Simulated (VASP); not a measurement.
# InAs: convergence with the smearing and plane-wave cutoff, part 3 of 3

Aim: find what the smearing and plane-wave cutoff change for InAs, and what they cost. The atoms are off their equilibrium sites, so that forces can be compared too. The series runs use LDA. The atoms of the start are displaced at random from the sites of a F-43m cell.

VASP 6.6.1; LDA; plane waves and PAW (In_d, As).

Still holding for the runs below: Spin-orbit coupling is off here; with elements this heavy it splits and shifts levels by tenths of an eV or more.

So far. Step 12 (Smearing: ISMEAR = -5): Against the first of the series the energy at zero width stays within 0.01 meV an atom and the pressure within 0.01 GPa, after 13 cycles in 18 s. Step 14 (Plane-wave cutoff: ENCUT = 140): The series starts at -0.6987 eV an atom and -209.13 GPa, after 12 cycles in 3.4 s.

The database entry behind the starting cell differs from later determinations by our own check (about 0.4 % short), so it need not match the best structure at ambient conditions.

## (15) Plane-wave cutoff: ENCUT = 180

File INCAR:

```
SYSTEM = InAs
PREC = Accurate
ENCUT = 180
EDIFF = 1E-06
NELM = 100
ISMEAR = -1
SIGMA = 0.05
LREAL = .FALSE.
ALGO = Normal
GGA = CA
NBANDS = 15
LORBIT = 11
LWAVE = .FALSE.
LCHARG = .FALSE.
KPAR = 2
ISIF = 2
```

File POSCAR:

```
InAs
1.0
    0.0000000000      3.0180000000      3.0180000000
    3.0180000000      0.0000000000      3.0180000000
    3.0180000000      3.0180000000      0.0000000000
In As
1 1
Direct
    0.0064250000     -0.0047280000     -0.0040950000
    0.2592530000      0.2470640000      0.2471870000
```

File KPOINTS:

```
Automatic mesh
0
Gamma
7 7 7
0 0 0
```

The projector-augmented-wave data sets are In_d and As (PBE family, release 64).

Started as:

```
$ mpirun -np 2 vasp_std
```

Log:

```text
[... set-up lines as in an earlier step ...]
 entering main loop
       N       E                     dE             d eps       ncg     rms          rms(c)
DAV:   1     0.649002248419E+02    0.64900E+02   -0.50130E+03  5564   0.525E+02
DAV:   2    -0.684958165988E+01   -0.71750E+02   -0.70337E+02  6245   0.180E+02
DAV:   3    -0.909187078763E+01   -0.22423E+01   -0.22397E+01  6056   0.360E+01
DAV:   4    -0.910936186175E+01   -0.17491E-01   -0.17490E-01  6820   0.338E+00
[...]
DAV:  10    -0.865871707626E+01    0.27250E-04   -0.76532E-05  6266   0.511E-02    0.675E-02
DAV:  11    -0.865872156542E+01   -0.44892E-05   -0.97647E-06  6095   0.405E-02    0.225E-02
DAV:  12    -0.865872133326E+01    0.23216E-06   -0.44992E-07  4575   0.463E-03
   1 F= -.86587213E+01 E0= -.86584103E+01  d E =-.622085E-03
```

The job ended after 7.6 s (2 MPI ranks of Intel Xeon 6975P-C (Granite Rapids), shared host; peak memory 0.25 GiB).

Parts of OUTCAR (step 15):

```text
  Total       -9.9675016     -9.9681165     -9.9684766     -0.1122816     -0.0730789     -0.0994096
  in kB     -290.4752896   -290.4932089   -290.5037049     -3.2721376     -2.1296829     -2.8970191
  external PRESSURE =    -290.4907344 kB  Pullay stress =       0.0000000 kB

 POSITION                                       TOTAL-FORCE (eV/Angst)
 -----------------------------------------------------------------------------------
      6.00937      3.02503      3.02312         0.069179      0.090842      0.103066
      1.49165      1.52844      1.52806        -0.069179     -0.090842     -0.103066
 -----------------------------------------------------------------------------------
    total drift:                                0.004595     -0.000944     -0.000635

  FREE ENERGIE OF THE ION-ELECTRON SYSTEM (eV)
  ---------------------------------------------------
  free  energy   TOTEN  =        -8.6587213333 eV

  energy  without entropy=       -8.6580992480  energy(sigma->0) =       -8.65841029

[... 1 part as in an earlier step ...]

[... 2 further parts left out ...]
[key lines of the parts left out:]
E-fermi :   4.3128
```

Against the run before the energy moves by -3630.54 meV an atom and the pressure by +180.08 GPa, after 12 cycles in 7.6 s.

## (16) Plane-wave cutoff: ENCUT = 220

INCAR: that of step 15 with these lines changed.

```diff
@@ -2,3 +2,3 @@
 PREC = Accurate
-ENCUT = 180
+ENCUT = 220
 EDIFF = 1E-06
```

POSCAR is that of step 15.

KPOINTS is that of step 15.

Started as:

```
$ mpirun -np 2 vasp_std
```

Log:

```text
[... set-up lines as in an earlier step ...]
 entering main loop
       N       E                     dE             d eps       ncg     rms          rms(c)
DAV:   1     0.790784508386E+02    0.79078E+02   -0.53875E+03  5375   0.657E+02
DAV:   2    -0.567788006497E+01   -0.84756E+02   -0.82638E+02  6000   0.209E+02
DAV:   3    -0.936624045855E+01   -0.36884E+01   -0.36792E+01  6399   0.485E+01
DAV:   4    -0.941831543415E+01   -0.52075E-01   -0.52069E-01  6749   0.648E+00
[...]
DAV:  11    -0.904530464061E+01   -0.20500E-05   -0.25316E-05  6294   0.856E-02    0.508E-02
DAV:  12    -0.904530353656E+01    0.11040E-05   -0.27180E-06  6063   0.160E-02    0.820E-03
DAV:  13    -0.904530352600E+01    0.10563E-07   -0.40837E-07  3322   0.340E-03
   1 F= -.90453035E+01 E0= -.90449921E+01  d E =-.622929E-03
```

The job ended after 8.4 s (2 MPI ranks; peak memory 0.29 GiB).

From OUTCAR (step 16):

```text
  Total       -0.9047118     -0.9060877     -0.9064864     -0.1108560     -0.0716851     -0.0980546
  in kB      -26.3653252    -26.4054216    -26.4170411     -3.2305922     -2.0890627     -2.8575294
  external PRESSURE =     -26.3959293 kB  Pullay stress =       0.0000000 kB

 POSITION                                       TOTAL-FORCE (eV/Angst)
 -----------------------------------------------------------------------------------
      6.00937      3.02503      3.02312         0.065316      0.091001      0.103016
      1.49165      1.52844      1.52806        -0.065316     -0.091001     -0.103016
 -----------------------------------------------------------------------------------
    total drift:                               -0.001792     -0.000197     -0.000164

  FREE ENERGIE OF THE ION-ELECTRON SYSTEM (eV)
  ---------------------------------------------------
  free  energy   TOTEN  =        -9.0453035260 eV

  energy  without entropy=       -9.0446805968  energy(sigma->0) =       -9.04499206

[... 1 part as in an earlier step ...]

[... 2 further parts left out ...]
[key lines of the parts left out:]
E-fermi :   4.3209
```

Against the run before the energy moves by -193.29 meV an atom and the pressure by +26.41 GPa, after 13 cycles in 8.4 s.

## (17) Plane-wave cutoff: ENCUT = 240

INCAR: that of step 16 with these lines changed.

```diff
@@ -2,3 +2,3 @@
 PREC = Accurate
-ENCUT = 220
+ENCUT = 240
 EDIFF = 1E-06
```

POSCAR is that of step 16.

KPOINTS is that of step 16.

Started as:

```
$ mpirun -np 2 vasp_std
```

Log:

```text
[... set-up lines as in an earlier step ...]
 entering main loop
       N       E                     dE             d eps       ncg     rms          rms(c)
DAV:   1     0.845261612461E+02    0.84526E+02   -0.55668E+03  5274   0.709E+02
DAV:   2    -0.498776486764E+01   -0.89514E+02   -0.86923E+02  5832   0.219E+02
DAV:   3    -0.935681253085E+01   -0.43690E+01   -0.43576E+01  6476   0.539E+01
DAV:   4    -0.942851537766E+01   -0.71703E-01   -0.71693E-01  6563   0.783E+00
[...]
DAV:  11    -0.906102326093E+01   -0.20060E-05   -0.29827E-05  6485   0.985E-02    0.489E-02
DAV:  12    -0.906102187291E+01    0.13880E-05   -0.33541E-06  6224   0.200E-02    0.754E-03
DAV:  13    -0.906102188130E+01   -0.83903E-08   -0.50665E-07  3497   0.395E-03
   1 F= -.90610219E+01 E0= -.90607112E+01  d E =-.621405E-03
```

Wall time 9.2 s (2 MPI ranks); peak memory 0.29 GiB.

OUTCAR, selected parts (step 17):

```text
  Total       -0.1364588     -0.1378323     -0.1382290     -0.1105294     -0.0714747     -0.0977658
  in kB       -3.9767156     -4.0167409     -4.0283036     -3.2210746     -2.0829319     -2.8491148
  external PRESSURE =      -4.0072534 kB  Pullay stress =       0.0000000 kB

 POSITION                                       TOTAL-FORCE (eV/Angst)
 -----------------------------------------------------------------------------------
      6.00937      3.02503      3.02312         0.065294      0.090974      0.102988
      1.49165      1.52844      1.52806        -0.065294     -0.090974     -0.102988
 -----------------------------------------------------------------------------------
    total drift:                               -0.001795     -0.000198     -0.000162

  FREE ENERGIE OF THE ION-ELECTRON SYSTEM (eV)
  ---------------------------------------------------
  free  energy   TOTEN  =        -9.0610218813 eV

  energy  without entropy=       -9.0604004759  energy(sigma->0) =       -9.06071118

[... 1 part as in an earlier step ...]

[... 2 further parts left out ...]
[key lines of the parts left out:]
E-fermi :   4.3217
```

Against the run before the energy moves by -7.86 meV an atom and the pressure by +2.24 GPa, after 13 cycles in 9.2 s.

## (18) Plane-wave cutoff: ENCUT = 280

INCAR: that of step 17 with these lines changed.

```diff
@@ -2,3 +2,3 @@
 PREC = Accurate
-ENCUT = 240
+ENCUT = 280
 EDIFF = 1E-06
```

POSCAR is that of step 17.

KPOINTS is that of step 17.

Started as:

```
$ mpirun -np 2 vasp_std
```

Log:

```text
[... set-up lines as in an earlier step ...]
 entering main loop
       N       E                     dE             d eps       ncg     rms          rms(c)
DAV:   1     0.918839221858E+02    0.91884E+02   -0.59631E+03  5233   0.821E+02
DAV:   2    -0.402127048201E+01   -0.95905E+02   -0.92727E+02  5832   0.238E+02
DAV:   3    -0.931899062952E+01   -0.52977E+01   -0.52804E+01  6413   0.621E+01
DAV:   4    -0.942748934094E+01   -0.10850E+00   -0.10848E+00  6811   0.100E+01
[...]
DAV:  11    -0.906198484558E+01   -0.17694E-05   -0.31182E-05  6511   0.110E-01    0.539E-02
DAV:  12    -0.906198338872E+01    0.14569E-05   -0.35639E-06  6294   0.237E-02    0.789E-03
DAV:  13    -0.906198339160E+01   -0.28715E-08   -0.54311E-07  3539   0.422E-03
   1 F= -.90619834E+01 E0= -.90616726E+01  d E =-.621630E-03
```

It took 9.6 s on 2 MPI ranks; peak memory 0.31 GiB; 16 s of CPU time.

OUTCAR, selected parts (step 18):

```text
  Total       -0.0264673     -0.0278397     -0.0282391     -0.1103559     -0.0713591     -0.0976113
  in kB       -0.7713158     -0.8113100     -0.8229519     -3.2160174     -2.0795627     -2.8446115
  external PRESSURE =      -0.8018592 kB  Pullay stress =       0.0000000 kB

 POSITION                                       TOTAL-FORCE (eV/Angst)
 -----------------------------------------------------------------------------------
      6.00937      3.02503      3.02312         0.065213      0.090865      0.102866
      1.49165      1.52844      1.52806        -0.065213     -0.090865     -0.102866
 -----------------------------------------------------------------------------------
    total drift:                               -0.001795     -0.000199     -0.000162

  FREE ENERGIE OF THE ION-ELECTRON SYSTEM (eV)
  ---------------------------------------------------
  free  energy   TOTEN  =        -9.0619833916 eV

  energy  without entropy=       -9.0613617619  energy(sigma->0) =       -9.06167258

[... 1 part as in an earlier step ...]

[... 2 further parts left out ...]
[key lines of the parts left out:]
E-fermi :   4.3212
```

Against the run before the energy moves by -0.48 meV an atom and the pressure by +0.32 GPa, after 13 cycles in 9.6 s.

## (19) Plane-wave cutoff: ENCUT = 310

INCAR: that of step 18 with these lines changed.

```diff
@@ -2,3 +2,3 @@
 PREC = Accurate
-ENCUT = 280
+ENCUT = 310
 EDIFF = 1E-06
```

POSCAR is that of step 18.

KPOINTS is that of step 18.

Started as:

```
$ mpirun -np 2 vasp_std
```

Log:

```text
[... set-up lines as in an earlier step ...]
 entering main loop
       N       E                     dE             d eps       ncg     rms          rms(c)
DAV:   1     0.947418007827E+02    0.94742E+02   -0.62675E+03  5212   0.885E+02
DAV:   2    -0.363146512588E+01   -0.98373E+02   -0.95097E+02  5685   0.246E+02
DAV:   3    -0.930517535353E+01   -0.56737E+01   -0.56543E+01  6651   0.653E+01
DAV:   4    -0.942893753997E+01   -0.12376E+00   -0.12374E+00  6580   0.108E+01
[...]
DAV:  11    -0.906272743522E+01   -0.15339E-05   -0.30499E-05  6560   0.113E-01    0.629E-02
DAV:  12    -0.906272605123E+01    0.13840E-05   -0.35487E-06  6149   0.246E-02    0.825E-03
DAV:  13    -0.906272604319E+01    0.80402E-08   -0.53815E-07  3726   0.426E-03
   1 F= -.90627260E+01 E0= -.90624150E+01  d E =-.622152E-03
```

Run time: 19 s. Hardware: 2 MPI ranks; peak memory 0.35 GiB; 33 s of CPU time.

From OUTCAR (step 19):

```text
  Total       -0.0878127     -0.0889354     -0.0893626     -0.1101096     -0.0714316     -0.0974328
  in kB       -2.5590576     -2.5917759     -2.6042262     -3.2088393     -2.0816769     -2.8394103
  external PRESSURE =      -2.5850199 kB  Pullay stress =       0.0000000 kB

 POSITION                                       TOTAL-FORCE (eV/Angst)
 -----------------------------------------------------------------------------------
      6.00937      3.02503      3.02312         0.066665      0.090897      0.102879
      1.49165      1.52844      1.52806        -0.066665     -0.090897     -0.102879
 -----------------------------------------------------------------------------------
    total drift:                                0.000957      0.000061      0.000057

  FREE ENERGIE OF THE ION-ELECTRON SYSTEM (eV)
  ---------------------------------------------------
  free  energy   TOTEN  =        -9.0627260432 eV

  energy  without entropy=       -9.0621038909  energy(sigma->0) =       -9.06241497

[... 1 part as in an earlier step ...]

[... 2 further parts left out ...]
[key lines of the parts left out:]
E-fermi :   4.3204
```

Against the run before the energy moves by -0.37 meV an atom and the pressure by -0.18 GPa, after 13 cycles in 19 s.

## (20) Plane-wave cutoff: ENCUT = 380

INCAR: that of step 19 with these lines changed.

```diff
@@ -2,3 +2,3 @@
 PREC = Accurate
-ENCUT = 310
+ENCUT = 380
 EDIFF = 1E-06
```

POSCAR is that of step 19.

KPOINTS is that of step 19.

Started as:

```
$ mpirun -np 2 vasp_std
```

Log:

```text
[... set-up lines as in an earlier step ...]
 entering main loop
       N       E                     dE             d eps       ncg     rms          rms(c)
DAV:   1     0.102365514432E+03    0.10237E+03   -0.70244E+03  5211   0.104E+03
DAV:   2    -0.268441760957E+01   -0.10505E+03   -0.10113E+03  5636   0.267E+02
DAV:   3    -0.927454872278E+01   -0.65901E+01   -0.65606E+01  6679   0.728E+01
DAV:   4    -0.942836454846E+01   -0.15382E+00   -0.15378E+00  6384   0.125E+01
[...]
DAV:  11    -0.906257170072E+01   -0.15783E-05   -0.27863E-05  6378   0.109E-01    0.763E-02
DAV:  12    -0.906257050671E+01    0.11940E-05   -0.35696E-06  5846   0.229E-02    0.860E-03
DAV:  13    -0.906257048128E+01    0.25431E-07   -0.47879E-07  3665   0.412E-03
   1 F= -.90625705E+01 E0= -.90622593E+01  d E =-.622405E-03
```

Run time: 20 s. Hardware: 2 MPI ranks; peak memory 0.39 GiB; 34 s of CPU time.

Parts of OUTCAR (step 20):

```text
  Total       -0.0156621     -0.0167820     -0.0172121     -0.1101227     -0.0714453     -0.0974495
  in kB       -0.4564294     -0.4890649     -0.5015997     -3.2092218     -2.0820773     -2.8398973
  external PRESSURE =      -0.4823646 kB  Pullay stress =       0.0000000 kB

 POSITION                                       TOTAL-FORCE (eV/Angst)
 -----------------------------------------------------------------------------------
      6.00937      3.02503      3.02312         0.066677      0.090916      0.102903
      1.49165      1.52844      1.52806        -0.066677     -0.090916     -0.102903
 -----------------------------------------------------------------------------------
    total drift:                                0.000954      0.000060      0.000060

  FREE ENERGIE OF THE ION-ELECTRON SYSTEM (eV)
  ---------------------------------------------------
  free  energy   TOTEN  =        -9.0625704813 eV

  energy  without entropy=       -9.0619480764  energy(sigma->0) =       -9.06225928

[... 1 part as in an earlier step ...]

[... 2 further parts left out ...]
[key lines of the parts left out:]
E-fermi :   4.3199
```

Against the run before the energy moves by +0.08 meV an atom and the pressure by +0.21 GPa, after 13 cycles in 20 s.

## (21) Plane-wave cutoff: ENCUT = 480

INCAR: that of step 20 with these lines changed.

```diff
@@ -2,3 +2,3 @@
 PREC = Accurate
-ENCUT = 380
+ENCUT = 480
 EDIFF = 1E-06
```

POSCAR is that of step 20.

KPOINTS is that of step 20.

Started as:

```
$ mpirun -np 2 vasp_std
```

Log:

```text
[... set-up lines as in an earlier step ...]
 entering main loop
       N       E                     dE             d eps       ncg     rms          rms(c)
DAV:   1     0.109430985517E+03    0.10943E+03   -0.80030E+03  5195   0.122E+03
DAV:   2    -0.189534701096E+01   -0.11133E+03   -0.10720E+03  5524   0.293E+02
DAV:   3    -0.924656320748E+01   -0.73512E+01   -0.73129E+01  6735   0.777E+01
DAV:   4    -0.942810687261E+01   -0.18154E+00   -0.18149E+00  6201   0.136E+01
[...]
DAV:  11    -0.906348113720E+01   -0.16094E-05   -0.27646E-05  6364   0.109E-01    0.791E-02
DAV:  12    -0.906347997500E+01    0.11622E-05   -0.35970E-06  5909   0.222E-02    0.851E-03
DAV:  13    -0.906347994656E+01    0.28436E-07   -0.46498E-07  3763   0.415E-03
   1 F= -.90634799E+01 E0= -.90631687E+01  d E =-.622424E-03
```

Wall time 26 s (2 MPI ranks); peak memory 0.48 GiB; 46 s of CPU time.

OUTCAR, selected parts (step 21):

```text
  Total        0.0086470      0.0083276      0.0079733     -0.1099021     -0.0713671     -0.0972794
  in kB        0.2519935      0.2426850      0.2323599     -3.2027930     -2.0797958     -2.8349396
  external PRESSURE =       0.2423461 kB  Pullay stress =       0.0000000 kB

 POSITION                                       TOTAL-FORCE (eV/Angst)
 -----------------------------------------------------------------------------------
      6.00937      3.02503      3.02312         0.066118      0.090827      0.102812
      1.49165      1.52844      1.52806        -0.066118     -0.090827     -0.102812
 -----------------------------------------------------------------------------------
    total drift:                               -0.000150     -0.000017     -0.000014

  FREE ENERGIE OF THE ION-ELECTRON SYSTEM (eV)
  ---------------------------------------------------
  free  energy   TOTEN  =        -9.0634799466 eV

  energy  without entropy=       -9.0628575222  energy(sigma->0) =       -9.06316873

[... 1 part as in an earlier step ...]

[... 2 further parts left out ...]
[key lines of the parts left out:]
E-fermi :   4.3197
```

Against the run before the energy moves by -0.45 meV an atom and the pressure by +0.07 GPa, after 13 cycles in 26 s.

## (22) The plane-wave cutoff series as a table

This step: convergence of LDA results with the cutoff; plane waves and PAW (VASP 6.6.1).

No new run; the numbers come from the runs before.

Differences are taken from the run with ENCUT = 480. Results of the series, by row:

```csv
setting,status,energy less the reference (meV/atom),pressure (GPa),largest force difference (meV/Å),gap (eV),SCF cycles,wall time (s)
ENCUT = 140,converged,3833,-209.1,6.709,0.0657,12,3.4
ENCUT = 180,converged,202.4,-29.05,3.061,0.0648,12,7.6
ENCUT = 220,converged,9.088,-2.64,0.802,0.0647,13,8.4
ENCUT = 240,converged,1.229,-0.4007,0.824,0.0648,13,9.2
ENCUT = 280,converged,0.7481,-0.08019,0.905,0.0647,13,9.6
ENCUT = 310,converged,0.3769,-0.2585,0.547,0.0647,13,19
ENCUT = 380,converged,0.4547,-0.04824,0.559,0.0647,13,19.8
ENCUT = 480,converged,0,0.02423,0,0.0647,13,26
```

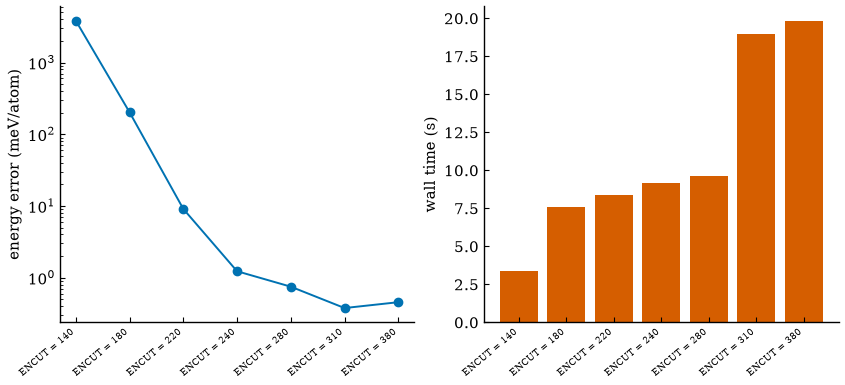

The energy error in size, against the reference run (errors under 0.01 are drawn at 0.01), and the wall time by setting.

## (23) What came out

| Item | Value |
| --- | --- |
| spread of the pressure over the smearing | 0.896 GPa |
| spread of the energy over the smearing | 36.9 meV/atom |
| plane-wave cutoff from which the energy stays within 10 meV/atom of the reference | ENCUT = 220 |
| plane-wave cutoff from which the energy stays within 1 meV/atom of the reference | ENCUT = 280 |
| plane-wave cutoff from which the pressure stays within 0.2 GPa of the reference | ENCUT = 380 |
| spread of the pressure over the plane-wave cutoff | 209 GPa |
| spread of the energy over the plane-wave cutoff | 3833 meV/atom |

What this shows: The usual rule keeps the entropy term T·S under 1 meV an atom, which holds up to a width of 0.05 eV for Fermi-Dirac and 0.2 eV for first-order Methfessel-Paxton. Farthest in energy from the narrowest smearing lies ISMEAR = -1, SIGMA = 0.5 (+36.8 meV an atom, +0.86 GPa, 1.1 meV/Å in forces). Methfessel-Paxton smearing is made for metals and can give negative occupations at band edges. From ENCUT = 280 on, the energy stays within 1 meV an atom of the reference, at 37 % of its time. The pressure holds within 0.2 GPa from ENCUT = 380 on. These cutoffs are 0.6 to 2 times the default of the data sets, about 240 eV; at the default the run is off by +1.2 meV an atom, -0.42 GPa, 0.8 meV/Å in forces, and at 1.3 times by +0.4 meV an atom, -0.28 GPa, 0.5 meV/Å in forces. Energy differences between like cells converge faster than these totals. Differences are taken from the run with ENCUT = 480, which is itself not the exact limit. The runs at ENCUT = 140; ENCUT = 180; ENCUT = 220 are over 30 meV an atom or 2 GPa off and describe the material poorly.

[Lines on the potential files, build, host, timing and source positions are cut from VASP's logs without a mark.]

[Logs are printed without paths, hosts, clocks, repeated set-up lines and the standing remarks that a program may print on its own settings, such as how far it seeks lower states.]

[Hosts, paths, dates, database ids (printed as entryN), source tags and the programs' standing remarks are cut or masked in the printed files.]

[A measured line is paired with the nearest computed mode of its activity, which favours agreement.]

[In band tables of VASP the shares of atoms and orbitals are scaled to a sum of 1 inside the atoms' spheres.]
